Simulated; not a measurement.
# Al₂₄SiH₂: geometry relaxation (part 1 of 4)

The run: geometry relaxation of Al₂₄SiH₂ (slab, 27 atoms in the cell). Method and program: DFT PBE+D3(BJ), scalar-relativistic, plane waves, PAW, no spin polarisation.

The structure derives from an entry of the Crystallography Open Database. The input holds or restrains some coordinates. Forces given for the steps count only the free coordinates. It belongs to a series of runs on one base structure; here: SiH2 put at a top Al site. Figures and captions count atoms from 1; the log counts them from 0 in places.

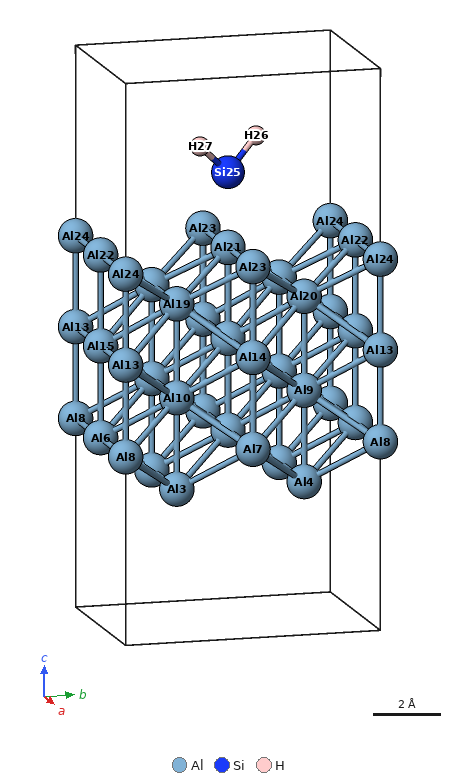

Figure 1. The input geometry (ball-and-stick view of the cell of the calculation, with the vacuum cut short, seen slightly off an axis; atoms are numbered from 1 in the order of the input). An atom can appear more than once, as a periodic image.

### Input file
```yaml
crystal:
  lattice:
    - [5.6324246406, 0.0, 0.0]
    - [0.0, 7.9654513158, 0.0]
    - [0.0, 0.0, 27.0047122153]
  atoms:
    - { symbol: Al, position: [0.25, 0.25, 0.3147598809] }
    - { symbol: Al, position: [0.25, 0.75, 0.3147598809] }
    - { symbol: Al, position: [0.75, 0.25, 0.3147598809] }
    - { symbol: Al, position: [0.75, 0.75, 0.3147598809] }
    - { symbol: Al, position: [0.5, 0.5, 0.3669028606] }
    - { symbol: Al, position: [0.5, 0.0, 0.3669028606] }
    - { symbol: Al, position: [0.0, 0.5, 0.3669028606] }
    - { symbol: Al, position: [0.0, 0.0, 0.3669028606] }
    - { symbol: Al, position: [0.75, 0.75, 0.4190458403] }
    - { symbol: Al, position: [0.75, 0.25, 0.4190458403] }
    - { symbol: Al, position: [0.25, 0.75, 0.4190458403] }
    - { symbol: Al, position: [0.25, 0.25, 0.4190458403] }
    - { symbol: Al, position: [0.0, 0.0, 0.4716658395] }
    - { symbol: Al, position: [0.0, 0.5, 0.4716658395] }
    - { symbol: Al, position: [0.5, 0.0, 0.4716658395] }
    - { symbol: Al, position: [0.5, 0.5, 0.4716658395] }
    - { symbol: Al, position: [0.25, 0.25, 0.5262406844] }
    - { symbol: Al, position: [0.25, 0.75, 0.5262406844] }
    - { symbol: Al, position: [0.75, 0.25, 0.5262406844] }
    - { symbol: Al, position: [0.75, 0.75, 0.5262406844] }
    - { symbol: Al, position: [0.5, 0.5, 0.575408185] }
    - { symbol: Al, position: [0.5, 0.0, 0.575408185] }
    - { symbol: Al, position: [0.0, 0.5, 0.575408185] }
    - { symbol: Al, position: [0.0, 0.0, 0.575408185] }
    - { symbol: Si, position: [0.5, 0.5, 0.6613191172] }
    - { symbol: H, position: [0.4065962621, 0.6282488038, 0.6970233086] }
    - { symbol: H, position: [0.5934037379, 0.3717511962, 0.6970233086] }
basis:
  ecutwfc: 420
kpoints:
  mp_grid: { grid: [5, 4, 1] }
hamiltonian:
  xc: pbe
  dispersion: d3bj
scf:
  occupations: { method: gaussian, width: 0.1 }
output:
  forces: true
  eigenvalues: true
  write_density: true
  write_potential: true
  elf: true
  volumetric_format: npy
relax:
  adjacent_minimum: "off"
  f_tol: 0.03
  max_steps: 70
  constraints: [{ sites: [0, 1, 2, 3, 4, 5, 6, 7, 8, 9, 10, 11] }]
efield:
  axis: 3
  dipole_correction: true
  ramp_width: 0.04
```

Machine: 4 threads of Intel Xeon (Granite Rapids), 32 GiB of memory available, shared host.

Launched with:
```bash
dft run input.yaml --threads 4 --pin off --max-ram 10240MiB --backend cpu --events-out ev --progress --plain --runs-dir out
```

### Output
```
Engine: dft, x86_64-unknown-linux-gnu
Pseudopotentials: kind: paw
Pseudopotential: Al, paw, valence charge 3, recommended cutoff 420 eV (normal), Al.paw
Pseudopotential: Si, paw, valence charge 4, recommended cutoff 420 eV (normal), Si.paw
Pseudopotential: H, paw, valence charge 1, recommended cutoff 420 eV (normal), H.paw
Functional definition: PBE
  parameter kappa = 0.804
  parameter beta = 0.06672455060314922
  exchange = pbe_x(kappa = kappa, mu = beta*pi^2/3)
  correlation = pbe_c(beta = beta)
Crystal: 27 atoms, lattice volume = 1211.561 Å³
Basis set: ecut = 420 eV, 23675 PW (Γ), exchange–correlation on 80×108×384 points (8 copies of the dense FFT grid, shifted against one another)
Bands: 66, of which v1, the nominal top of the filled ones, is band 39 counted from 1 (38 counted from 0)
Symmetry: 2 space group operations
Space group: P2 (ITA 3), of the structure as read, at distance tolerance 1.1e-4 Å
k-points: 11 of 20
Non-local potential: Al, projectors of the file, l = 0: 2, l = 1: 2, l = 2: 1
Non-local potential: Si, projectors of the file, l = 0: 2, l = 1: 2, l = 2: 2
Non-local potential: H, projectors of the file, l = 0: 2, l = 1: 1
PAW form: soft (Blöchl's): semilocal exchange-correlation on the pseudo side does not see the compensation charge
PAW one-centre angular grid: Al, 110 points (default); XC on 64 Gauss nodes
PAW one-centre angular grid: Si, 110 points (default); XC on 64 Gauss nodes
PAW one-centre angular grid: H, 110 points (default); XC on 64 Gauss nodes
Initial density: superposition of atomic densities (neutral atoms: chi_scale 0, normalization atom), corrected by the library's trained network
Initial wavefunctions: pseudopotential atomic-orbital guess
Functional: x = pbe(κ = 0.804, μ = 0.2195149727645171), c = pbe(β = 0.06672455060314922)
SCF iter   1: F=—  HF=-13567.104995 eV  |F-HF|=—  |Δ(HF+E_count)|=         —  Δρ=2.37e-3  dr2=7.00e-1  ethr=1.77e-3  p=-0.090 e·Å  D=-1.34e-2 V/Å  ΔV_dip=0.36 eV  dr2_dipole=1.77e-1  V_vac-E_F(+/−)=4.37/4.01 eV  ⟨swp⟩=10.9  Hψ=4722  notcnv=0  defer=15
efield: sawtooth ramp at fractional position 0.9859 (placed from the atoms, in the widest stretch of the axis that holds none; the zero of the levels goes with the place), width 0.0400; the density the first Hamiltonian is built on has a dipole p = -0.090 e·Å; the dipole correction subtracts the counter field D = -1.34e-2 V/Å, which shifts the + side's vacuum level by +0.36 eV against the − side's; the planar-averaged density in the ramp window peaks in size at 1.2e-5 e/Å³
preconditioner: auto → LDOS  [metal: Δε(μ)=0.008 eV  Ē_g=6.467 eV  σ=0.100 eV  W_gap=0.05  n_scr=112 (ndim 8)  ℏωp=9.4 eV  f_vac=0.526  D(μ)=13.85/eV (n_scr^D=60)  β→1.0]
SCF iter   2: F=—  HF=-13567.071373 eV  |F-HF|=—  |Δ(HF+E_count)|=   3.36e-2  Δρ=5.80e-4  dr2=2.00e-2  ethr=8.98e-4  p=-0.100 e·Å  D=-1.49e-2 V/Å  ΔV_dip=0.40 eV  dr2_dipole=4.61e-3  V_vac-E_F(+/−)=4.44/4.03 eV  ⟨swp⟩=1.0  Hψ=836  notcnv=0  defer=59
SCF iter   3: F=—  HF=-13567.072356 eV  |F-HF|=—  |Δ(HF+E_count)|=   9.83e-4  Δρ=1.59e-4  dr2=1.92e-3  ethr=2.56e-5  p=-0.091 e·Å  D=-1.36e-2 V/Å  ΔV_dip=0.37 eV  dr2_dipole=2.77e-4  V_vac-E_F(+/−)=4.40/4.03 eV  ⟨swp⟩=2.0  Hψ=873  notcnv=0  defer=59
SCF iter   4: F=—  HF=-13567.072482 eV  |F-HF|=—  |Δ(HF+E_count)|=   1.27e-4  Δρ=5.23e-5  dr2=1.18e-4  ethr=2.46e-6  p=-0.092 e·Å  D=-1.37e-2 V/Å  ΔV_dip=0.37 eV  dr2_dipole=1.51e-6  V_vac-E_F(+/−)=4.40/4.03 eV  ⟨swp⟩=2.2  Hψ=975  notcnv=0  defer=59
iter 5 did not close the SCF: its close was put off for the readings that it lacked (scf_convergence_deferred on its scf_iter line)
SCF iter   5: F=-13567.072487 eV  HF=-13567.072494 eV  |F-HF|=7.63e-6  |Δ(HF+E_count)|=   1.17e-5  Δρ=2.03e-5  dr2=2.01e-5  ethr=1.51e-7  p=-0.091 e·Å  D=-1.36e-2 V/Å  ΔV_dip=0.37 eV  dr2_dipole=1.64e-7  V_vac-E_F(+/−)=4.40/4.03 eV  ⟨swp⟩=2.1  Hψ=956  notcnv=0  defer=59
SCF iter   6: F=-13567.072497 eV  HF=-13567.072497 eV  |F-HF|=6.21e-8  |Δ(HF+E_count)|=   3.07e-6  Δρ=5.40e-6  dr2=1.30e-6  ethr=2.57e-8  p=-0.091 e·Å  D=-1.36e-2 V/Å  ΔV_dip=0.37 eV  dr2_dipole=2.44e-8  V_vac-E_F(+/−)=4.40/4.03 eV  ⟨swp⟩=36.4  Hψ=8838  notcnv=0
SCF 1 converged in 6 iterations: F = -13567.072497 eV  dr2 = 1.30e-6
  greatest PAW one-centre occupation: 0.654 electrons in one spin orbital (limit 2), on the Si atom at site 24 (counted from 0), in its partial waves of l = 0
relax step   1: F+E_penalty+E_count = -13567.07249715 eV  Δ(F+E_penalty+E_count) = +0.000e0 eV  max|allowed force component| = 7.151e-1 eV/Å  Δτ_max = 0.0000 Å  (6 SCF iters, dr2 threshold 2.25e-5 eV, accepted)
Initial density: handed on by an earlier stage of this run
Initial wavefunctions: those handed on with the density
iter 1 solved again at ethr=1.53e-4 eV; its pass at ethr=3.10e-3 eV (dr2=1.19e-1 eV) is discarded
SCF iter   1: F=—  HF=-13567.200279 eV  |F-HF|=—  |Δ(HF+E_count)|=         —  Δρ=2.42e-3  dr2=1.18e-1  ethr=1.53e-4  p=-0.091 e·Å  D=-1.36e-2 V/Å  ΔV_dip=0.37 eV  dr2_dipole=2.57e-3  V_vac-E_F(+/−)=4.38/4.02 eV  ⟨swp⟩=1.5  Hψ=2523  notcnv=0  defer=187
efield: sawtooth ramp at fractional position 0.9859 (handed on by an earlier solve), width 0.0400; the density the first Hamiltonian is built on has a dipole p = -0.091 e·Å; the dipole correction subtracts the counter field D = -1.36e-2 V/Å, which shifts the + side's vacuum level by +0.37 eV against the − side's; the planar-averaged density in the ramp window peaks in size at 5.2e-7 e/Å³
preconditioner: auto → LDOS  [metal: Δε(μ)=0.026 eV  Ē_g=6.437 eV  σ=0.100 eV  W_gap=0.14  n_scr=112 (ndim 8)  ℏωp=9.4 eV  f_vac=0.524  D(μ)=13.50/eV (n_scr^D=60)  β→1.0]
SCF iter   2: F=—  HF=-13567.179056 eV  |F-HF|=—  |Δ(HF+E_count)|=   2.12e-2  Δρ=8.52e-4  dr2=2.47e-2  ethr=1.51e-4  p=-0.054 e·Å  D=-8.07e-3 V/Å  ΔV_dip=0.22 eV  dr2_dipole=3.90e-3  V_vac-E_F(+/−)=4.27/4.05 eV  ⟨swp⟩=2.5  Hψ=980  notcnv=0  defer=187
SCF iter   3: F=—  HF=-13567.175501 eV  |F-HF|=—  |Δ(HF+E_count)|=   3.55e-3  Δρ=1.82e-4  dr2=2.13e-3  ethr=3.17e-5  p=-0.067 e·Å  D=-1.01e-2 V/Å  ΔV_dip=0.27 eV  dr2_dipole=7.20e-5  V_vac-E_F(+/−)=4.32/4.05 eV  ⟨swp⟩=2.0  Hψ=1097  notcnv=0  defer=187
SCF iter   4: F=—  HF=-13567.175324 eV  |F-HF|=—  |Δ(HF+E_count)|=   1.77e-4  Δρ=6.22e-5  dr2=1.10e-4  ethr=2.73e-6  p=-0.065 e·Å  D=-9.75e-3 V/Å  ΔV_dip=0.26 eV  dr2_dipole=1.68e-6  V_vac-E_F(+/−)=4.31/4.05 eV  ⟨swp⟩=2.1  Hψ=1104  notcnv=0  defer=187
SCF iter   5: F=-13567.175315 eV  HF=-13567.175314 eV  |F-HF|=9.12e-7  |Δ(HF+E_count)|=   9.75e-6  Δρ=1.19e-5  dr2=2.85e-6  ethr=4.10e-8  p=-0.066 e·Å  D=-9.79e-3 V/Å  ΔV_dip=0.26 eV  dr2_dipole=1.15e-7  V_vac-E_F(+/−)=4.32/4.05 eV  ⟨swp⟩=34.8  Hψ=9200  notcnv=0
SCF 2 converged in 5 iterations: F = -13567.175315 eV  dr2 = 2.85e-6
  greatest PAW one-centre occupation: 0.649 electrons in one spin orbital (limit 2), on the Si atom at site 24 (counted from 0), in its partial waves of l = 0
relax step   2: F+E_penalty+E_count = -13567.17531532 eV  Δ(F+E_penalty+E_count) = -1.028e-1 eV  max|allowed force component| = 2.411e-1 eV/Å  Δτ_max = 0.1650 Å  (5 SCF iters, dr2 threshold 3.20e-5 eV, accepted)
SCF iter   1: F=—  HF=-13567.220010 eV  |F-HF|=—  |Δ(HF+E_count)|=         —  Δρ=1.49e-3  dr2=4.14e-2  ethr=9.85e-4  p=-0.066 e·Å  D=-9.79e-3 V/Å  ΔV_dip=0.26 eV  dr2_dipole=2.90e-3  V_vac-E_F(+/−)=4.31/4.04 eV  ⟨swp⟩=4.0  Hψ=1661  notcnv=0  defer=181
efield: sawtooth ramp at fractional position 0.9859 (handed on by an earlier solve), width 0.0400; the density the first Hamiltonian is built on has a dipole p = -0.066 e·Å; the dipole correction subtracts the counter field D = -9.79e-3 V/Å, which shifts the + side's vacuum level by +0.26 eV against the − side's; the planar-averaged density in the ramp window peaks in size at 5.8e-7 e/Å³
preconditioner: auto → LDOS  [metal: Δε(μ)=0.050 eV  Ē_g=6.435 eV  σ=0.100 eV  W_gap=0.28  n_scr=112 (ndim 8)  ℏωp=9.4 eV  f_vac=0.524  D(μ)=12.48/eV (n_scr^D=42)  β→1.0]
SCF iter   2: F=—  HF=-13567.214535 eV  |F-HF|=—  |Δ(HF+E_count)|=   5.47e-3  Δρ=3.27e-4  dr2=7.90e-3  ethr=5.31e-5  p=-0.068 e·Å  D=-1.01e-2 V/Å  ΔV_dip=0.27 eV  dr2_dipole=1.53e-3  V_vac-E_F(+/−)=4.33/4.06 eV  ⟨swp⟩=2.0  Hψ=1233  notcnv=0  defer=183
SCF iter   3: F=—  HF=-13567.214108 eV  |F-HF|=—  |Δ(HF+E_count)|=   4.27e-4  Δρ=8.13e-5  dr2=2.26e-4  ethr=1.01e-5  p=-0.065 e·Å  D=-9.67e-3 V/Å  ΔV_dip=0.26 eV  dr2_dipole=4.13e-6  V_vac-E_F(+/−)=4.32/4.05 eV  ⟨swp⟩=2.0  Hψ=770  notcnv=0  defer=183
SCF iter   4: F=—  HF=-13567.214564 eV  |F-HF|=—  |Δ(HF+E_count)|=   4.56e-4  Δρ=3.03e-5  dr2=4.18e-5  ethr=2.89e-7  p=-0.065 e·Å  D=-9.71e-3 V/Å  ΔV_dip=0.26 eV  dr2_dipole=5.94e-7  V_vac-E_F(+/−)=4.32/4.06 eV  ⟨swp⟩=2.0  Hψ=979  notcnv=0  defer=183
SCF iter   5: F=-13567.214563 eV  HF=-13567.214565 eV  |F-HF|=1.86e-6  |Δ(HF+E_count)|=   1.13e-6  Δρ=7.34e-6  dr2=2.89e-6  ethr=4.66e-9  p=-0.065 e·Å  D=-9.70e-3 V/Å  ΔV_dip=0.26 eV  dr2_dipole=4.69e-7  V_vac-E_F(+/−)=4.32/4.06 eV  ⟨swp⟩=32.3  Hψ=8890  notcnv=0
SCF 3 converged in 5 iterations: F = -13567.214563 eV  dr2 = 2.89e-6
  greatest PAW one-centre occupation: 0.648 electrons in one spin orbital (limit 2), on the Si atom at site 24 (counted from 0), in its partial waves of l = 0
relax step   3: F+E_penalty+E_count = -13567.21456311 eV  Δ(F+E_penalty+E_count) = -3.925e-2 eV  max|allowed force component| = 1.256e-1 eV/Å  Δτ_max = 0.1832 Å  (5 SCF iters, dr2 threshold 3.63e-6 eV, accepted)
SCF iter   1: F=—  HF=-13567.249195 eV  |F-HF|=—  |Δ(HF+E_count)|=         —  Δρ=2.55e-3  dr2=5.78e-2  ethr=5.33e-4  p=-0.065 e·Å  D=-9.70e-3 V/Å  ΔV_dip=0.26 eV  dr2_dipole=3.99e-4  V_vac-E_F(+/−)=4.31/4.05 eV  ⟨swp⟩=3.2  Hψ=1622  notcnv=0  defer=197
efield: sawtooth ramp at fractional position 0.9859 (handed on by an earlier solve), width 0.0400; the density the first Hamiltonian is built on has a dipole p = -0.065 e·Å; the dipole correction subtracts the counter field D = -9.70e-3 V/Å, which shifts the + side's vacuum level by +0.26 eV against the − side's; the planar-averaged density in the ramp window peaks in size at 6.0e-7 e/Å³
preconditioner: auto → LDOS  [metal: Δε(μ)=0.049 eV  Ē_g=6.431 eV  σ=0.100 eV  W_gap=0.27  n_scr=112 (ndim 8)  ℏωp=9.4 eV  f_vac=0.523  D(μ)=12.24/eV (n_scr^D=42)  β→1.0]
SCF iter   2: F=—  HF=-13567.237138 eV  |F-HF|=—  |Δ(HF+E_count)|=   1.21e-2  Δρ=4.02e-4  dr2=3.52e-3  ethr=7.40e-5  p=-0.068 e·Å  D=-1.02e-2 V/Å  ΔV_dip=0.27 eV  dr2_dipole=2.48e-4  V_vac-E_F(+/−)=4.33/4.06 eV  ⟨swp⟩=2.0  Hψ=1202  notcnv=0  defer=196
SCF iter   3: F=—  HF=-13567.236900 eV  |F-HF|=—  |Δ(HF+E_count)|=   2.38e-4  Δρ=6.22e-5  dr2=1.13e-4  ethr=4.51e-6  p=-0.066 e·Å  D=-9.82e-3 V/Å  ΔV_dip=0.27 eV  dr2_dipole=9.38e-6  V_vac-E_F(+/−)=4.32/4.05 eV  ⟨swp⟩=2.1  Hψ=945  notcnv=0  defer=196
SCF iter   4: F=—  HF=-13567.237319 eV  |F-HF|=—  |Δ(HF+E_count)|=   4.19e-4  Δρ=2.74e-5  dr2=2.69e-5  ethr=1.45e-7  p=-0.067 e·Å  D=-9.99e-3 V/Å  ΔV_dip=0.27 eV  dr2_dipole=1.28e-8  V_vac-E_F(+/−)=4.32/4.05 eV  ⟨swp⟩=2.9  Hψ=1012  notcnv=0  defer=196
SCF iter   5: F=-13567.237319 eV  HF=-13567.237319 eV  |F-HF|=4.86e-7  |Δ(HF+E_count)|=   1.76e-7  Δρ=5.06e-6  dr2=4.69e-7  ethr=2.30e-9  p=-0.066 e·Å  D=-9.93e-3 V/Å  ΔV_dip=0.27 eV  dr2_dipole=8.74e-9  V_vac-E_F(+/−)=4.32/4.05 eV  ⟨swp⟩=30.5  Hψ=9020  notcnv=0
SCF 4 converged in 5 iterations: F = -13567.237319 eV  dr2 = 4.69e-7
  greatest PAW one-centre occupation: 0.647 electrons in one spin orbital (limit 2), on the Si atom at site 24 (counted from 0), in its partial waves of l = 0
relax step   4: F+E_penalty+E_count = -13567.23731944 eV  Δ(F+E_penalty+E_count) = -2.276e-2 eV  max|allowed force component| = 1.037e-1 eV/Å  Δτ_max = 0.1220 Å  (5 SCF iters, dr2 threshold 1.79e-6 eV, accepted)
SCF iter   1: F=—  HF=-13567.292196 eV  |F-HF|=—  |Δ(HF+E_count)|=         —  Δρ=4.12e-3  dr2=1.40e-1  ethr=1.34e-3  p=-0.066 e·Å  D=-9.93e-3 V/Å  ΔV_dip=0.27 eV  dr2_dipole=1.17e-3  V_vac-E_F(+/−)=4.32/4.06 eV  ⟨swp⟩=3.1  Hψ=1570  notcnv=0  defer=192
efield: sawtooth ramp at fractional position 0.9859 (handed on by an earlier solve), width 0.0400; the density the first Hamiltonian is built on has a dipole p = -0.066 e·Å; the dipole correction subtracts the counter field D = -9.93e-3 V/Å, which shifts the + side's vacuum level by +0.27 eV against the − side's; the planar-averaged density in the ramp window peaks in size at 5.3e-7 e/Å³
preconditioner: auto → LDOS  [metal: Δε(μ)=0.037 eV  Ē_g=6.439 eV  σ=0.100 eV  W_gap=0.21  n_scr=112 (ndim 8)  ℏωp=9.4 eV  f_vac=0.525  D(μ)=12.67/eV (n_scr^D=46)  β→1.0]
SCF iter   2: F=—  HF=-13567.259753 eV  |F-HF|=—  |Δ(HF+E_count)|=   3.24e-2  Δρ=6.28e-4  dr2=5.46e-3  ethr=1.80e-4  p=-0.057 e·Å  D=-8.59e-3 V/Å  ΔV_dip=0.23 eV  dr2_dipole=8.79e-6  V_vac-E_F(+/−)=4.29/4.06 eV  ⟨swp⟩=2.0  Hψ=1202  notcnv=0  defer=193
SCF iter   3: F=—  HF=-13567.259386 eV  |F-HF|=—  |Δ(HF+E_count)|=   3.67e-4  Δρ=7.90e-5  dr2=1.81e-4  ethr=7.00e-6  p=-0.061 e·Å  D=-9.13e-3 V/Å  ΔV_dip=0.25 eV  dr2_dipole=5.84e-10  V_vac-E_F(+/−)=4.30/4.06 eV  ⟨swp⟩=2.4  Hψ=949  notcnv=0  defer=193
SCF iter   4: F=—  HF=-13567.259844 eV  |F-HF|=—  |Δ(HF+E_count)|=   4.57e-4  Δρ=3.52e-5  dr2=5.22e-5  ethr=2.32e-7  p=-0.060 e·Å  D=-9.03e-3 V/Å  ΔV_dip=0.24 eV  dr2_dipole=2.73e-6  V_vac-E_F(+/−)=4.30/4.06 eV  ⟨swp⟩=2.5  Hψ=1017  notcnv=0  defer=193
SCF iter   5: F=-13567.259845 eV  HF=-13567.259844 eV  |F-HF|=5.69e-7  |Δ(HF+E_count)|=   5.23e-7  Δρ=8.92e-6  dr2=1.99e-6  ethr=3.74e-9  p=-0.061 e·Å  D=-9.07e-3 V/Å  ΔV_dip=0.24 eV  dr2_dipole=3.59e-8  V_vac-E_F(+/−)=4.30/4.06 eV  ⟨swp⟩=30.9  Hψ=8964  notcnv=0
SCF 5 converged in 5 iterations: F = -13567.259845 eV  dr2 = 1.99e-6
relax step   5: F+E_penalty+E_count = -13567.25984472 eV  Δ(F+E_penalty+E_count) = -2.253e-2 eV  max|allowed force component| = 1.215e-1 eV/Å  Δτ_max = 0.2000 Å  (5 SCF iters, dr2 threshold 2.92e-6 eV, accepted)
```

Run time: the PBE+D3(BJ) relaxation behind this (27 atoms in its input) took 1.9 min of wall time on 4 threads of Intel Xeon 6975P-C (Granite Rapids). The machine was shared, and the program was a development build.
